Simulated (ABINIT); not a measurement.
# The band structure of CsSnBr₃

CsSnBr₃, cubic, space group Pm3̄m (No. 221), a = 5.785 Å. These bands were computed with PBE in ABINIT (a plane-wave cutoff of 871 eV). Dots are the computed points. Zero is the top of the valence band.

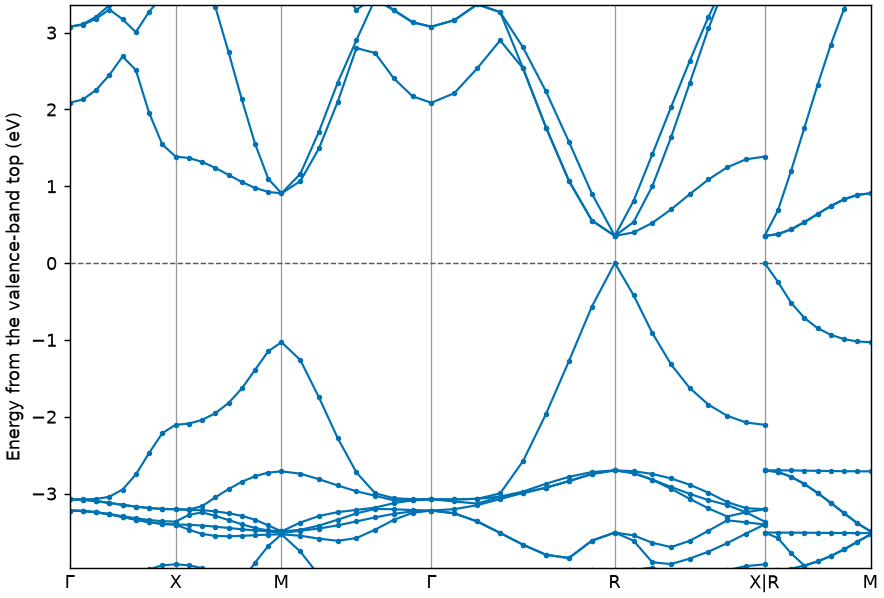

Both band edges lie at R on this path. The gap is 0.35 eV and direct on this path, to within 0.01 eV. The run leaves out spin–orbit coupling, which for Sn splits and shifts bands noticeably.

| point | highest filled (eV) | lowest empty (eV) | difference (eV) |
| --- | --- | --- | --- |
| Γ | −3.07 | 2.09 | 5.16 |
| X | −2.11 | 1.39 | 3.49 |
| M | −1.03 | 0.91 | 1.94 |
| R | 0.00 | 0.35 | 0.35 |

Wall times in the study that this comes from, which may hold more runs than are used here (ABINIT, PBE, CsSnBr3, 5 atoms, cutoff 32 Ha), all on 8 MPI ranks of Arm Neoverse V1, shared host:

| run | k-mesh | wall time |
| --- | --- | --- |
| SCF | 4×4×4 | 39 s |
| bands | – | 73 s |

Each time is that of one step. Some steps read the files of earlier runs, which need not all be listed here.
